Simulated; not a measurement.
# V_Br in LiBr by PBEsol and r²SCAN

A Br vacancy (V_Br) in LiBr (Fm3̄m), in a supercell of 54 atoms, run with PBEsol and with r²SCAN, both on PBEsol geometries. Chemical potentials are those of the pure elements in each functional. For Br this is the Br-rich limit, where the defect costs the most; other conditions shift all charge states alike. Each panel has its own valence edge at zero. The table lists the levels that lie inside the gap in both.

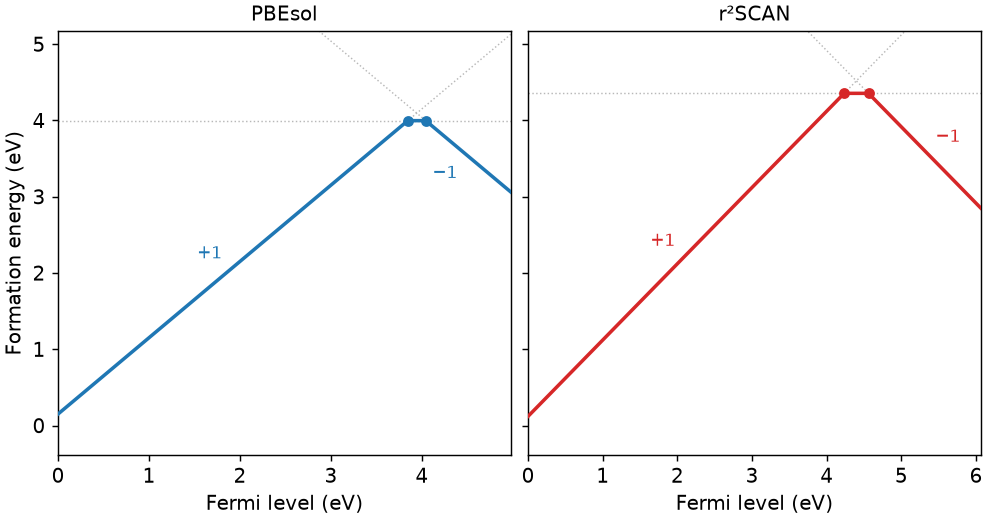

```
level above the valence edge (eV)  PBEsol  r²SCAN
                          ε(+1/0)    3.84    4.23
                          ε(0/−1)    4.04    4.56
                              gap    4.98    6.06
```

The gap opens from 4.98 eV in PBEsol to 6.06 eV in r²SCAN. Through the gap the lowest state goes +1 → 0 → −1 in both. Of the levels inside both gaps, counted from each one's valence edge, ε(0/−1) moves the most, up by 0.52 eV. Under these conditions the neutral defect costs 4.00 eV in PBEsol and 4.36 eV in r²SCAN. Charge states from +1 to −1 were run. Dotted lines continue the other charge states.

Values given without a source come from calculations.

Measured cost of this study's runs, whether or not they are used above, all on 4 threads of Arm Neoverse V2, shared host:

| run | level | formula | atoms | charge | k-mesh | cutoff | runs | wall time |
| --- | --- | --- | --- | --- | --- | --- | --- | --- |
| relaxation of atoms | PBEsol | Li27Br26 | 53 | -1 to +1 | 1×1×1 | 420 eV | 2 | 25 to 28 s each |
| relaxation of atoms | PBEsol, spin-polarised | Li27Br26 | 53 | 0 | 1×1×1 | 420 eV | 1 | 42 s |
| SCF | PBEsol | LiBr | 54 | 0 | 1×1×1 to 2×2×2 | 420 eV | 2 | 6.1 to 11 s each |
| SCF and bands | PBEsol | LiBr | 2 | 0 | 9×9×9 | 420 eV | 2 | 0.62 to 0.63 s each |
| SCF, from a saved state | PBEsol | Li27Br26 | 53 | -1 to +1 | 2×2×2 | 420 eV | 2 | 46 to 53 s each |
| SCF, from a saved state | PBEsol, spin-polarised | Li27Br26 | 53 | 0 | 2×2×2 | 420 eV | 2 | 89 to 99 s each |
| SCF and fields at the nuclei, from a saved state | PBEsol, spin-polarised | Li27Br26 | 53 | 0 | 2×2×2 | 420 eV | 1 | 96 s |
| place-levels (post-processing) | PBEsol | Li27Br26 | 53 | 0 | – | – | 1 | 0.31 s |
| SCF | r2SCAN | Li27Br26 | 53 | -1 to +1 | 2×2×2 | 500 eV | 2 | 73 to 78 s each |
| SCF and fields at the nuclei | r2SCAN, spin-polarised | Li27Br26 | 53 | 0 | 2×2×2 | 500 eV | 1 | 3.7 min |
| SCF and bands | r2SCAN | LiBr | 2 | 0 | 6×6×6 | 500 eV | 1 | 1.4 s |
| place-levels (post-processing) | r2SCAN | Li27Br26 | 53 | 0 | – | – | 1 | 0.16 s |

Each time is that of one step. Some steps read the files of earlier runs, which need not all be listed here.
